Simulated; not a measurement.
# The substitutional impurity Cl_O in SiO2 (P3_221) at charge +1, part 2 of 3

Aim: the structure, spin and electronic states of Cl_O in SiO2 (P3_221) with charge +1. The model is a cell of 72 host atoms with 1 O taken out and 1 Cl put in.

Plane-wave PAW DFT, PBEsol, HSE06 and PBE0; relaxation and single points of a defect supercell at fixed charge in a uniform background.

So far: The starting structure; Geometry, PBEsol.

**3. Relaxation, HSE06**

Level of this step: plane-wave PAW DFT, HSE06; relaxation of all atoms of a supercell at fixed charge in a uniform background; PAW set soft_1.

A change of functional changes the forces, most of all where a carrier localises, so the structure is relaxed again under HSE06.

The sampling is now the zone centre alone.

qp1.hrelax/input.yaml reads:

```yaml
crystal:
  checkpoint: "../qp1.relax.run"
  host: checkpoint
total_charge: 1
basis:
  ecutwfc: 420
  xc_grid: 2
hamiltonian:
  xc: hse06
  pseudopotentials: { kind: paw, paw: { folder: soft_1 } }
kpoints:
  mp_grid: { grid: [1, 1, 1] }
scf:
  occupations: { method: fixed }
  max_iter: 100
output:
  forces: true
  charged_corrections:
    epsilon: [2.49, 2.49, 2.52]
    static_epsilon: [4.63, 4.63, 4.85]
    defect_position: [0.293754, 0.427321, 0.440657]
relax:
  f_tol: 0.03
  max_steps: 40
  escape_saddle: false
checkpoint:
  read: "../qp1.relax.run"
  write: "../qp1.hrelax.run"
  compress: false
  write_wavefunctions: true
  write_every: 100000
```

Run with:

```console
$ dft run input.yaml --threads 8 --pin off --max-ram 18841MiB --backend cpu --events-out ev --progress --plain --runs-dir out
```

Numbers of over 12 decimals in the logs are rounded to 6 here.

Log:

```text
[...]
Warning: checkpoint.read: hamiltonian.xc differs: saved pbesol, current hse06; the SCF iterates under this deck's functional from the saved state
crystal.checkpoint: the structure is that of <dir>, a `relax` run, at its step 8: its result, under pbesol at a charge of 1 e; 72 atoms read, 0 with a starting moment; this deck's functional is hse06; crystal.structure_sha256 for this input is
exact exchange: scf.exx.singularity resolves to wigner_seitz, which cuts the screened interaction at the faces of the exchange supercell's Wigner-Seitz cell, so that each pair interacts once, at the shortest of its separations (the periodic images that this [...]
[...]
davidson cushion auto → on  (no smearing: the cushion is to keep the highest requested band from converging to the state above it; pin scf.eigensolver.cushion to override)
Crystal: 72 atoms, lattice volume = 923.038 Å³
Basis set: ecut = 420 eV, 18049 PW (Γ), exchange–correlation on 144×144×150 points (8 copies of the dense FFT grid, shifted against one another)
Bands: 264, of which v1, the nominal top of the filled ones, is band 192 counted from 1 (191 counted from 0)
Symmetry: 1 space group operations
[...]
k-points: 1
[...]
iter 1 solved again at ethr=2.51e-4 eV; its pass at ethr=1.00e-1 eV (dr2=9.65e-1 eV) is discarded
[...]
SCF iter   9: F=-43093.667519 eV  HF=-43093.667519 eV  |F-HF|=7.73e-9  |Δ(HF+E_count)|=   7.02e-8  Δρ=1.26e-6  dr2=6.05e-9  ethr=6.59e-11  ⟨swp⟩=4.0  Hψ=798  notcnv=0
SCF 1 converged in 9 iterations: F = -43093.667519 eV  dr2 = 6.05e-9
[...]
Exchange kernel: α = 0.2500, screened, ω = 0.2079 Å⁻¹, Wigner–Seitz truncation, v(0) = 894.8054 eV·Å³, q-mesh 1×1×1, nearest image of the exchange supercell L = 9.90 Å, pair-density grid 45×45×54, without the augmentation charges, whose exchange is taken in [...]
Frozen-core exchange: fock
[...]
SCF iter   6: F=-43102.503767 eV  HF=-43102.503778 eV  |F-HF|=1.09e-5  |Δ(HF+E_count)|=   7.88e-5  Δρ=4.48e-5  dr2=2.18e-5  ethr=3.19e-8  ⟨swp⟩=4.0  Hψ=880  notcnv=0
SCF 2 stopped early in 6 iterations: F = -43102.503767 eV  dr2 = 2.18e-5
  Residual-converged pass: ⟨swp⟩=4.0  Hψ=830  notcnv=0  max |occ|·‖R‖ = 5.0e-6 eV (tolerance 6.7e-6 eV)  dr2=2.24e-5  dr2_onsite=5.48e-7  max |Δocc| = 0.0e0
hybrid outer 1: dexx = +1.351e-1 eV, tail = 1.71e-4 eV
SCF iter   1: F=—  HF=-43102.502677 eV  |F-HF|=—  |Δ(HF+E_count)|=         —  Δρ=3.34e-5  dr2=5.42e-6  ethr=2.23e-7  ⟨swp⟩=7.0  Hψ=710  notcnv=0
[...]
SCF iter   4: F=-43102.502679 eV  HF=-43102.502679 eV  |F-HF|=2.34e-8  |Δ(HF+E_count)|=   1.43e-7  Δρ=1.95e-6  dr2=2.78e-8  ethr=8.52e-11  ⟨swp⟩=4.0  Hψ=837  notcnv=0
SCF 3 converged in 4 iterations: F = -43102.502679 eV  dr2 = 2.78e-8
[...]
hybrid outer 2: dexx = +2.579e-6 eV, tail = 8.47e-8 eV, Δε = 1.38e-3 eV (about 3.22e-5 eV left of the loop's levels), ΔF = 1.98e-3 eV/Å (tail 3.43e-4)
relax step   1: F+E_penalty+E_count = -43102.50267942 eV  Δ(F+E_penalty+E_count) = +0.000e0 eV  max|allowed force component| = 2.738e-1 eV/Å  Δτ_max = 0.0000 Å  (19 SCF iters, accepted)
[...]
relax step   2: F+E_penalty+E_count = -43102.57270286 eV  Δ(F+E_penalty+E_count) = -7.002e-2 eV  max|allowed force component| = 2.085e-1 eV/Å  Δτ_max = 0.0257 Å  (8 SCF iters, dr2 threshold 4.69e-6 eV, accepted)
relax step   3: F+E_penalty+E_count = -43102.66249243 eV  Δ(F+E_penalty+E_count) = -8.979e-2 eV  max|allowed force component| = 5.807e-1 eV/Å  Δτ_max = 0.0336 Å  (11 SCF iters, dr2 threshold 2.72e-6 eV, accepted)
relax step   4: F+E_penalty+E_count = -43102.69760905 eV  Δ(F+E_penalty+E_count) = -3.512e-2 eV  max|allowed force component| = 5.663e-2 eV/Å  Δτ_max = 0.0356 Å  (10 SCF iters, dr2 threshold 1.00e-4 eV, accepted)
relax step   5: F+E_penalty+E_count = -43102.69761153 eV  Δ(F+E_penalty+E_count) = -2.480e-6 eV  max|allowed force component| = 5.583e-2 eV/Å  Δτ_max = 0.0000 Å  (6 SCF iters, accepted)
relax step   6: F+E_penalty+E_count = -43102.69818430 eV  Δ(F+E_penalty+E_count) = -5.728e-4 eV  max|allowed force component| = 9.556e-2 eV/Å  Δτ_max = 0.0046 Å  (9 SCF iters, accepted)
relax step   7: F+E_penalty+E_count = -43102.69977735 eV  Δ(F+E_penalty+E_count) = -1.593e-3 eV  max|allowed force component| = 8.107e-3 eV/Å  Δτ_max = 0.0149 Å  (9 SCF iters, dr2 threshold 8.87e-6 eV, accepted)
[...]
relax step   8: F+E_penalty+E_count = -43102.69977773 eV  Δ(F+E_penalty+E_count) = -3.802e-7 eV  max|allowed force component| = 8.830e-3 eV/Å  Δτ_max = 0.0000 Å  (5 SCF iters, accepted)
hybrid SCF converged: 2 outer / 5 inner (+0 warm-up), last move |dexx| = 3.89e-9 eV, tail = 5.96e-9 eV
Stability not checked: this state was not tested for a lower state beside it, because the functional holds exact exchange (a hybrid, or Hartree-Fock), whose exchange loop this test does not read (fock_operator; see scf.lower_state_search)
Free energy (F): -43102.699778 eV
[...]
Internal energy: -43102.699778 eV  (E = F + TS)
E sigma→0 (E₀):  -43102.699778 eV
Fermi energy:    1.177031 eV
[...]
--- Forces (eV/Å), atoms counted from 1 ---
  atom   1  Si    -0.00247595     0.00064404     0.00270557
  atom   2  Si    -0.00347605     0.00151374    -0.00199400
  [... 1 atom left out ...]
  atom   4  O      0.00046201     0.00022556    -0.00266301
  atom   5  Cl    -0.00014524    -0.00179700    -0.00822100
  [... 1 atom left out ...]
  atom   7  O     -0.00283231    -0.00144284    -0.00087103
  [... 3 atoms left out ...]
  atom  11  Si    -0.00305189     0.00159366     0.00068375
  [... 3 atoms left out ...]
  atom  15  O      0.00447125    -0.00459690    -0.00139583
  [... 1 atom left out ...]
  atom  17  O     -0.00728688    -0.00118756     0.00049732
  [... 3 atoms left out ...]
  atom  21  Si    -0.00236837     0.00120655     0.00581546
  [... 3 atoms left out ...]
  atom  25  O     -0.00302533     0.00225958    -0.00121704
  [... 1 atom left out ...]
  atom  27  O      0.00192514     0.00166716    -0.00418044
  [... 8 atoms left out ...]
  atom  36  O     -0.00014004     0.00022517     0.00365861
  [... 36 atoms left out ...]
  max |Σ_I F_I| component: 7.60e-4 eV/Å
[...]
--- Band table (eV) ---
[...]
guard bands above this table: 24 of the run's 264 bands. The solve was not asked for them (output.publish_guard_bands: true or output.eigenvalues: true publishes all)
--- Relaxed structure (8 steps of the walk, 8 accepted, 0 SCFs on fresh bases) ---
  F+E_penalty+E_count = -43102.69977773 eV   max|allowed force component| = 8.830e-3 eV/Å
  atoms:
    - { symbol: Si, position: [-0.001786, 0.232200, 0.163953] }
    - { symbol: Si, position: [0.267088, 0.270769, -0.001753] }
    [... 1 atom left out ...]
    - { symbol: O, position: [0.073041, 0.362009, 0.274896] }
    - { symbol: Cl, position: [0.354473, 0.463928, 0.445090] }
    [... 1 atom left out ...]
    - { symbol: O, position: [0.196553, 0.123457, 0.393413] }
    [... 3 atoms left out ...]
    - { symbol: Si, position: [0.258108, 0.230323, 0.511942] }
    [... 3 atoms left out ...]
    - { symbol: O, position: [0.130597, 0.204265, 0.610062] }
    [... 1 atom left out ...]
    - { symbol: O, position: [0.417426, 0.256381, 0.565900] }
    [... 3 atoms left out ...]
    - { symbol: Si, position: [0.224220, 0.518177, 0.312790] }
    [... 3 atoms left out ...]
    - { symbol: O, position: [0.197178, 0.636012, 0.392548] }
    [... 1 atom left out ...]
    - { symbol: O, position: [0.355053, 0.587208, 0.210440] }
    [... 8 atoms left out ...]
    - { symbol: O, position: [0.370963, 0.579903, 0.727624] }
    [... 36 atoms left out ...]
```

It took 5 min on 8 threads of Arm Neoverse V1, shared host; peak memory 2.2 GiB.

Step by step:

```
step  energy less that of the first step (eV)  largest force component (eV/Å)
   1                                   0.0000                          0.2738
   2                                  -0.0700                          0.2085
   3                                  -0.1598                          0.5807
   4                                  -0.1949                          0.0566
   5                                  -0.1949                          0.0558
   6                                  -0.1955                          0.0956
   7                                  -0.1971                          0.0081
   8                                  -0.1971                          0.0088
```

The atoms that moved most (Å):

| atom | dx | dy | dz | length |
| --- | --- | --- | --- | --- |
| O18 | 0.031 | 0.035 | 0.049 | 0.068 |
| O31 | 0.028 | 0.044 | -0.040 | 0.066 |
| O72 | 0.012 | 0.049 | 0.037 | 0.062 |
| O49 | 0.028 | 0.032 | -0.043 | 0.061 |
| O17 | -0.032 | -0.035 | 0.035 | 0.059 |
| O23 | 0.018 | -0.040 | -0.038 | 0.058 |
| O25 | 0.027 | -0.037 | 0.030 | 0.054 |
| O52 | 0.023 | -0.030 | 0.037 | 0.053 |

The largest force component ends at 0.0088 eV/Å, within the tolerance of 0.03 eV/Å. The energy fell by 0.20 eV.

Neighbours of Cl5 at the end:

```csv
atom,distance (Å)
Si11,2.140
Si21,2.171
O17,2.760
O27,2.829
O25,2.881
O7,2.974
O15,3.007
O4,3.065
O61,3.093
```

**4. Single point**

This run also reports how far each state near the gap is spread.

qp1.hyb/input.yaml reads:

```yaml
crystal:
  checkpoint: "../qp1.hrelax.run"
  host: checkpoint
total_charge: 1
basis:
  ecutwfc: 420
  xc_grid: 2
hamiltonian:
  xc: hse06
  pseudopotentials: { kind: paw, paw: { folder: soft_1 } }
kpoints:
  mp_grid: { grid: [1, 1, 1] }
scf:
  occupations: { method: fixed }
  max_iter: 100
output:
  forces: true
  charged_corrections:
    epsilon: [2.49, 2.49, 2.52]
    static_epsilon: [4.63, 4.63, 4.85]
    defect_position: [0.293754, 0.427321, 0.440657]
  eigenvalues: true
  eigenstates: { localisation: true }
  populations: true
checkpoint:
  read: "../qp1.hrelax.run"
  write: "../qp1.hyb.run"
  compress: false
  write_wavefunctions: false
  write_every: 100000
```

Log:

```text
[...]
Crystal: 72 atoms, lattice volume = 923.038 Å³
Basis set: ecut = 420 eV, 18049 PW (Γ), exchange–correlation on 144×144×150 points (8 copies of the dense FFT grid, shifted against one another)
Bands: 264, of which v1, the nominal top of the filled ones, is band 192 counted from 1 (191 counted from 0)
Symmetry: 1 space group operations
[...]
k-points: 1
[...]
Stability of the state it starts from, as read at its close in the unpolarized treatment: not read, because the functional holds exact exchange (a hybrid, or Hartree-Fock), whose exchange loop this test does not read (fock_operator)
[...]
Frozen-core exchange: fock
[...]
SCF iter   2: F=-43102.699778 eV  HF=-43102.699778 eV  |F-HF|=1.05e-9  |Δ(HF+E_count)|=   1.81e-9  Δρ=4.31e-7  dr2=1.20e-9  ethr=3.30e-12 (applied; sched 1.00e-12)  ⟨swp⟩=3.0  Hψ=747  notcnv=0
SCF 1 converged in 2 iterations: F = -43102.699778 eV  dr2 = 1.20e-9
[...]
atom  25  O     -0.00303605     0.00226219    -0.00121875
  [... 1 atom left out ...]
  atom  27  O      0.00192162     0.00166234    -0.00418111
  [... 8 atoms left out ...]
  atom  36  O     -0.00014587     0.00024273     0.00367712
  [... 36 atoms left out ...]
  max |Σ_I F_I| component: 6.10e-4 eV/Å
[...]
F Makov-Payne    = n/a  (the rows are of the electrons' constant alone; dft place-levels tells what screens the charge)
[...]
--- Band table (eV) ---
[...]
--- Löwdin populations: 72 sites ---
  site symbol       q [e]
     0     Si      2.1919
     1     Si      2.1952
  [... 1 atom left out ...]
     3      O      6.7631
     4     Cl      7.0193
  [... 1 atom left out ...]
     6      O      6.7638
  [... 3 atoms left out ...]
    10     Si      2.2891
  [... 3 atoms left out ...]
    14      O      6.7659
  [... 1 atom left out ...]
    16      O      6.7794
  [... 3 atoms left out ...]
    20     Si      2.2873
  [... 3 atoms left out ...]
    24      O      6.7675
  [... 1 atom left out ...]
    26      O      6.7722
  [... 8 atoms left out ...]
    35      O      6.7900
  [... 36 atoms left out ...]
  spilling = 0.013834 (of n_electrons = 384.000000)
[key lines of the parts left out:]
Free energy (F): -43102.699778 eV
Fermi energy:    1.177031 eV
```

Wall time 40 s (8 threads); peak memory 2.3 GiB; 4.8 min of CPU time.

In the SCF lines HF is the Harris–Foulkes energy and dr2 the Hartree energy of the density residual, in eV; the loop may stop once dr2 is under the threshold and the program's other checks hold. Hψ counts applications of the Hamiltonian.

From eigenstates.tsv, first k-point; energies on the run's zero. The participation number counts the atoms that a state is spread over, of 72; bands count from 0.

| spin | band | energy (eV) | occupation | participation | largest share on | share |
| --- | --- | --- | --- | --- | --- | --- |
| both | 186 | 1.000 | 2.00 | 29.9 | O24 | 0.06 |
| both | 187 | 1.056 | 2.00 | 26.7 | O61 | 0.08 |
| both | 188 | 1.074 | 2.00 | 32.4 | O61 | 0.06 |
| both | 189 | 1.139 | 2.00 | 28.0 | O70 | 0.07 |
| both | 190 | 1.157 | 2.00 | 24.5 | O68 | 0.10 |
| both | 191 | 1.177 | 2.00 | 29.6 | O36 | 0.06 |
| both | 192 | 8.792 | 0.00 | 57.2 | Cl5 | 0.04 |
| both | 193 | 9.855 | 0.00 | 5.7 | Cl5 | 0.31 |
| both | 194 | 10.065 | 0.00 | 6.5 | Si21 | 0.28 |
| both | 195 | 10.681 | 0.00 | 31.5 | Si11 | 0.08 |
| both | 196 | 10.813 | 0.00 | 39.1 | Si21 | 0.06 |

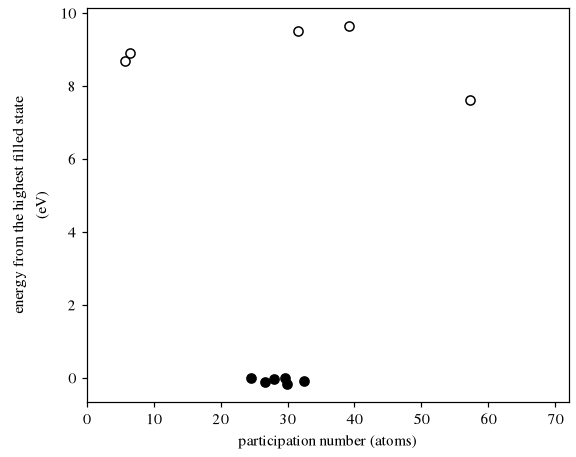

States next to the filling edge at the first k-point: energy against spread. Filled marks are occupied, open marks empty.

Under HSE06 at the zone centre alone, the highest filled state is spread over 30 of 72 atoms, and the lowest empty one, 7.61 eV above it, is spread over 57 of 72 atoms.

Löwdin populations of the atoms near the centre, and their excess over far atoms of the same element, which can also hold differences between inequivalent host sites (the log counts sites from 0):

| atom | distance from the centre (Å) | electrons | excess |
| --- | --- | --- | --- |
| Cl5 | 0.53 | 7.019 | - |
| Si21 | 1.96 | 2.287 | 0.091 |
| Si11 | 1.96 | 2.289 | 0.093 |
| O4 | 2.65 | 6.763 | -0.021 |
| O15 | 2.70 | 6.766 | -0.018 |
| O7 | 2.71 | 6.764 | -0.020 |
| O25 | 2.73 | 6.767 | -0.016 |
| O27 | 2.86 | 6.772 | -0.012 |

(Continued in part 3 of 3.)

[Logs are printed without paths, hosts, clocks, repeated set-up lines and the standing remarks that a program may print on its own settings, such as how far it seeks lower states.]

[Hosts, paths, dates, database ids (printed as entryN), source tags and the programs' standing remarks are cut or masked in the printed files.]

[A defect's name tells the site on which it was built; relaxed atoms can leave that site.]

[For some hosts the program warned that the k-mesh of the response run may be too coarse for force constants and the static dielectric constant; such warnings are not shown here.]
